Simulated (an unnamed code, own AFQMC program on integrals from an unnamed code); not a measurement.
# The cobalt atom (quartet): AFQMC on the coupled-cluster ladder, def2-TZVP, part 2 of 2

unnamed code, Gaussian basis, and an in-house AFQMC program on its integrals; all values are calculated; def2-TZVP, frozen cores. The steps go on from the part before.

**8. wB97M-V (unrestricted)**

Contents of in.yaml:

```yaml
crystal:
  periodic: [false, false, false]
  atoms:
    - {symbol: Co, position_ang: [0.000000, 0.000000, 0.000000]}
basis:
  gaussian: {orbitals: def2-TZVP}
magnetization: {spin_polarized: true, initial_magnetization: 3}
hamiltonian: {xc: {name: wB97M-V}}
output: {orbitals: {seedname: orbitals}}
```

Started as:

```bash
$ dft run in.yaml --threads 1 --pin off --events-out ev --progress --plain --max-ram 5632MiB --backend cpu
```

Output (excerpt; [...] marks lines left out):

```text
Functional definition: wB97M-V
  name "wB97M-V"
  cite "Mardirossian & Head-Gordon, J. Chem. Phys. 144, 214110 (2016) doi:10.1063/1.4952647"
  cite "Becke, J. Chem. Phys. 107, 8554 (1997) doi:10.1063/1.475007"
  cite "Vydrov & Van Voorhis, J. Chem. Phys. 133, 244103 (2010) doi:10.1063/1.3521275"
  # Of w^i u^j: cxij and so on, Table III.
[...]
  gx(w, u) = 1 - cx + cx01*u + cx10*w
  gss(w, u) = css00 + css04*u^4 + css10*w + css20*w^2 + css43*w^4*u^3
  gos(w, u) = cos00 + cos10*w + (cos20 + cos21*u)*w^2 + (cos60 + cos61*u)*w^6
[...]
      + integral(e_c_pw_mod_opposite_spin*gos(b97_w_opposite, b97_u_opposite)) + vv10(b, c)
302 factors; integrals over basis functions are off by at most 7.1e-5 eV
63 factors; integrals over basis functions are off by at most 8.3e-5 eV
[...]
mean field -37623.66974349 eV, -1382.6443608340 hartree, gradient 1.4e-6 eV, S^2 3.754313; 11 other end points of the search recorded, 0 dependent functions left out
reference -37623.66977242 eV, -1382.6443618972 hartree; 15, 12 occupied and 30, 33 virtual orbitals, 302 factors
Total energy: -37623.66977242 eV, -1382.6443618972 hartree
```

Wall time 12 s (1 thread of AMD EPYC 7R13 (Zen 3), shared host); peak memory 1.6 GiB.

From the report: ⟨S²⟩ of the determinant 3.754 (pure quartet: 3.75).

**9. B2PLYP (unrestricted)**

Edit in.yaml of step 8 so:

```diff
@@ -7,3 +7,3 @@
 magnetization: {spin_polarized: true, initial_magnetization: 3}
-hamiltonian: {xc: {name: wB97M-V}}
-output: {orbitals: {seedname: orbitals}}
+hamiltonian: {xc: {name: B2PLYP}}
+correlation: {electrons: outside_noble_gas}
```

Launched as before.

Output (excerpt; [...] marks lines left out):

```text
Functional definition: B2PLYP
  name "B2PLYP"
  cite "Grimme, J. Chem. Phys. 124, 034108 (2006) doi:10.1063/1.2148954"
  cite "Becke, Phys. Rev. A 38, 3098 (1988) doi:10.1103/PhysRevA.38.3098"
  cite "Lee, Yang & Parr, Phys. Rev. B 37, 785 (1988) doi:10.1103/PhysRevB.37.785"
[...]
302 factors; integrals over basis functions are off by at most 7.1e-5 eV
[...]
mean field -37616.00439935 eV, -1382.3626646326 hartree, gradient 3.4e-6 eV, S^2 3.755948; 12 other end points of the search recorded, 0 dependent functions left out
9 core orbitals not correlated: weight in the atoms' cores, before any rotation towards them, 1.000 or more for the frozen orbitals, at most 0.000 for the correlated occupied ones
reference -37616.00448597 eV, -1382.3626678157 hartree; 6, 3 occupied and 30, 33 virtual orbitals, 302 factors
second order -6.50702697 eV of doubles, -0.00000000 eV of singles
Total energy: -37617.76138325 eV, -1382.4272325999 hartree
```

Wall time 5.5 s (1 thread of AMD EPYC 7R13 (Zen 3), shared host); peak memory 1.6 GiB.

From the report: ⟨S²⟩ of the determinant 3.756 (pure quartet: 3.75).

**10. Phaseless AFQMC, CISD trial on UHF**

It reads the integrals that the CCSD(T) run on this determinant wrote.

Started as:

```bash
$ afqmc ham --method phaseless --trial cisd --walkers 4000 --populations 20 --least-time 60 --time-step 0.005 --steps-per-block 50 --equilibration-blocks 40 --max-blocks 4000 --target-error 0.00011 --factor-cut 1e-05 --start spin_pure --seed 2094 --release-times 0.24,0.5,1,1.5 --release-step 0.02 --release-every 3 --taylor-order 6
```

Output:

```text
orbitals 36  electrons 6 3  factors 268 of 302
reference energy -1381.39516325 Eh
CCSD correlation -0.20449667 Eh in 12 cycles, weight of the determinant in the CISD state 0.9148
energy of the start -1381.599553 Eh
 block  time / (1/Eh)  mean weight  energy / Eh
     1     0.250  0.9998  -1381.599349
     2     0.500  1.0001  -1381.600962
     3     0.750  1.0003  -1381.601812
     4     1.000  1.0000  -1381.602269
     5     1.250  1.0003  -1381.603049
     6     1.500  0.9999  -1381.603490
     7     1.750  1.0002  -1381.604028
     8     2.000  1.0002  -1381.604011
     9     2.250  1.0000  -1381.604588
    10     2.500  1.0003  -1381.603847
    11     2.750  0.9999  -1381.604090
    13     3.250  1.0003  -1381.604634
    15     3.750  0.9998  -1381.604362
    17     4.250  0.9999  -1381.604295
    19     4.750  0.9998  -1381.605101
    21     5.250  1.0002  -1381.604862
    23     5.750  0.9994  -1381.605637
    25     6.250  1.0001  -1381.605148
    27     6.750  0.9994  -1381.605093
    29     7.250  1.0001  -1381.604805
    31     7.750  1.0000  -1381.604422
    33     8.250  1.0003  -1381.604119
    35     8.750  1.0000  -1381.604764
    37     9.250  1.0001  -1381.605733
    39     9.750  0.9998  -1381.604362
    41    10.250  0.9990  -1381.605275
    43    10.750  0.9999  -1381.605068
    45    11.250  0.9998  -1381.605347
    47    11.750  1.0001  -1381.605010
    49    12.250  0.9996  -1381.605404
    51    12.750  1.0000  -1381.604472
    53    13.250  0.9992  -1381.604801
    55    13.750  0.9997  -1381.605191
    57    14.250  0.9999  -1381.604627
    59    14.750  0.9996  -1381.604642
    61    15.250  0.9998  -1381.603626
    63    15.750  0.9990  -1381.603581
    65    16.250  1.0010  -1381.603984
    67    16.750  1.0004  -1381.603814
    69    17.250  0.9996  -1381.604241
    71    17.750  1.0008  -1381.604412
    73    18.250  1.0003  -1381.604598
    75    18.750  1.0001  -1381.604886
    77    19.250  1.0003  -1381.605179
    79    19.750  0.9997  -1381.604765
    81    20.250  1.0004  -1381.604175
    83    20.750  1.0007  -1381.603680
    85    21.250  1.0003  -1381.605011
    87    21.750  0.9999  -1381.604438
    89    22.250  0.9997  -1381.604093
error from the spread of 20 populations
released: time / (1/Eh)  energy / Eh  error  mean overlap
  0.24  -1381.604893  0.000104  0.9964
  0.50  -1381.604719  0.000078  0.9975
  1.00  -1381.604908  0.000105  0.9936
  1.50  -1381.605047  0.000081  0.9927
energy -1381.604492 +/- 0.000093 Eh
```

Hardware: 1 × NVIDIA H100 80GB HBM3 with 2 threads of AMD EPYC 7R13 (Zen 3), shared host.

Energy -37595.3735 ± 0.0025 eV. Caveats: constraint bias not in the error.

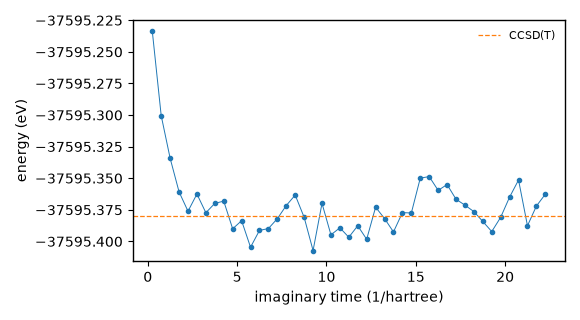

Block energies along the walk.

**11. Phaseless AFQMC, single-determinant trial on UHF**

It reads the integrals that the CCSD(T) run on this determinant wrote.

Started as:

```bash
$ afqmc ham --method phaseless --trial hf --walkers 4000 --populations 20 --least-time 40 --time-step 0.005 --steps-per-block 20 --equilibration-blocks 160 --max-blocks 4000 --target-error 0.00054 --factor-cut 1e-05 --start spin_pure --seed 2575 --taylor-order 6
```

Output:

```text
orbitals 36  electrons 6 3  factors 268 of 302
reference energy -1381.39516325 Eh
CCSD correlation -0.20449667 Eh in 12 cycles, weight of the determinant in the CISD state 0.9148
energy of the start -1381.395275 Eh
 block  time / (1/Eh)  mean weight  energy / Eh
     1     0.100  1.0014  -1381.485489
     2     0.200  1.0023  -1381.526137
     3     0.300  1.0018  -1381.545614
     4     0.400  1.0017  -1381.557784
     5     0.500  1.0012  -1381.564349
     6     0.600  1.0010  -1381.570374
     7     0.700  1.0005  -1381.574959
     8     0.800  1.0007  -1381.577176
     9     0.900  1.0006  -1381.581500
    10     1.000  1.0008  -1381.582642
    17     1.700  0.9997  -1381.589706
    25     2.500  0.9999  -1381.596474
    33     3.300  1.0004  -1381.601103
    41     4.100  0.9999  -1381.599828
    49     4.900  1.0000  -1381.601416
    57     5.700  1.0002  -1381.605128
    65     6.500  0.9999  -1381.604529
    73     7.300  0.9999  -1381.612325
    81     8.100  0.9998  -1381.603064
    89     8.900  1.0001  -1381.605699
    97     9.700  0.9997  -1381.599311
   105    10.500  1.0003  -1381.604635
   113    11.300  1.0001  -1381.609641
   121    12.100  0.9988  -1381.602140
   129    12.900  0.9996  -1381.611567
   137    13.700  0.9998  -1381.609042
   145    14.500  1.0002  -1381.601449
   153    15.300  0.9999  -1381.601425
   161    16.100  0.9998  -1381.598262
   169    16.900  1.0003  -1381.605619
   177    17.700  0.9996  -1381.602629
   185    18.500  0.9997  -1381.598252
   193    19.300  1.0002  -1381.603630
   201    20.100  1.0004  -1381.592681
   209    20.900  1.0004  -1381.598440
   217    21.700  0.9999  -1381.598549
   225    22.500  1.0002  -1381.604641
   233    23.300  0.9999  -1381.599919
   241    24.100  0.9995  -1381.601656
   249    24.900  1.0009  -1381.601250
   257    25.700  0.9998  -1381.603789
   265    26.500  1.0001  -1381.602789
   273    27.300  0.9996  -1381.602294
   281    28.100  1.0002  -1381.597949
   289    28.900  0.9996  -1381.601512
   297    29.700  1.0000  -1381.598401
   305    30.500  1.0001  -1381.597792
   313    31.300  0.9999  -1381.598867
   321    32.100  0.9996  -1381.600228
error from the spread of 20 populations
energy -1381.600739 +/- 0.000554 Eh
```

Energy -37595.2714 ± 0.0151 eV. Caveats: constraint bias not in the error.

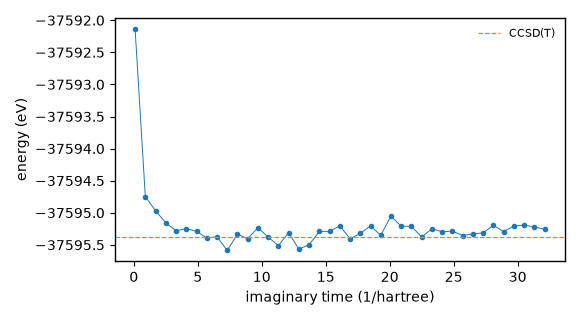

Block energies along the walk.

**12. Free-projection AFQMC, CISD trial on UHF**

It reads the integrals that the CCSD(T) run on this determinant wrote.

Started as:

```bash
$ afqmc ham --method free --trial cisd --walkers 4000 --time-step 0.03 --max-blocks 4000 --target-error 0.00022 --factor-cut 1e-05 --seed 3011 --times 0,0.3,0.6,1.2,1.8,2.4,3.6,4.8,6 --taylor-order 8
```

Output:

```text
orbitals 36  electrons 6 3  factors 268 of 302
reference energy -1381.39516325 Eh
CCSD correlation -0.20449667 Eh in 12 cycles, weight of the determinant in the CISD state 0.9148
repeat  energy at the last time / Eh  error
    10  -1381.605085  0.000247
    20  -1381.605244  0.000172
    30  -1381.605323  0.000148
time / (1/Eh)  energy / Eh  error  mean overlap
  0.00  -1381.599651  0.000040  1.0932
  0.30  -1381.603165  0.000035  1.0929
  0.60  -1381.604102  0.000038  1.0919
  1.20  -1381.604732  0.000053  1.0885
  1.80  -1381.604937  0.000055  1.0880
  2.40  -1381.605042  0.000062  1.0854
  3.60  -1381.605096  0.000095  1.0934
  4.80  -1381.605143  0.000096  1.0901
  6.00  -1381.605323  0.000144  1.0840
energy -1381.605323 +/- 0.000144 Eh
```

Energy -37595.3961 ± 0.0039 eV. Caveats: remainder of the start not in the error.

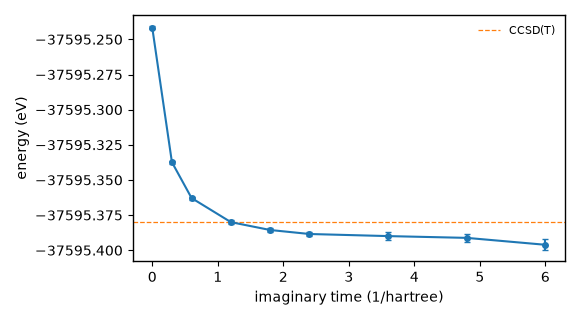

Energy against projection time, with error bars.

**13. All levels side by side**

On the UHF determinant, counted from CCSDT(Q) (a yardstick, not exact):

| level | energy (eV) | from CCSDT(Q) (meV) | statistical error (meV) |
| --- | --- | --- | --- |
| HF | -37589.6773 | +5716.4 |  |
| MP2 | -37595.0051 | +388.6 |  |
| CCSD | -37595.2420 | +151.7 |  |
| CCSD(T) | -37595.3796 | +14.1 |  |
| CCSDT(Q) | -37595.3937 | 0.0 |  |
| Phaseless AFQMC, CISD trial, step 0.005, 4000 walkers | -37595.3735 | +20.2 | 2.5 |
| Phaseless AFQMC, single-determinant trial, step 0.005, 4000 walkers | -37595.2714 | +122.4 | 15.1 |
| Free-projection AFQMC, CISD trial, step 0.03, 4000 walkers | -37595.3961 | -2.4 | 3.9 |

The functionals' totals stand on their own zeros and serve differences with other points: PBE -37619.311 eV; r2SCAN -37625.285 eV; PBE0 -37619.489 eV; B3LYP -37626.990 eV; wB97M-V -37623.670 eV; B2PLYP -37617.761 eV.

**14. Summary of results**

This closing draws on all 2 parts.

| quantity | value |
| --- | --- |
| CCSD(T) on UHF from CCSDT(Q) | +14.1 meV |
| Phaseless AFQMC, CISD trial on UHF from CCSDT(Q) | +20.2 ± 2.5 meV |
| Phaseless AFQMC, single-determinant trial on UHF from CCSDT(Q) | +122.4 ± 15.1 meV |
| Free-projection AFQMC, CISD trial on UHF from CCSDT(Q) | -2.4 ± 3.9 meV |

What this shows: On UHF the phaseless walk with the CISD trial lies +20.2 meV from CCSDT(Q), 8 times its error bar. A single-determinant trial moves the result by +102.1 meV. Free projection has no constraint; at the last time it gives -2.4 ± 3.9 meV, and from a start that isn't spin pure other spins can mix in. Error bars are statistical and leave out the constraint, the time step and what remains of the start.
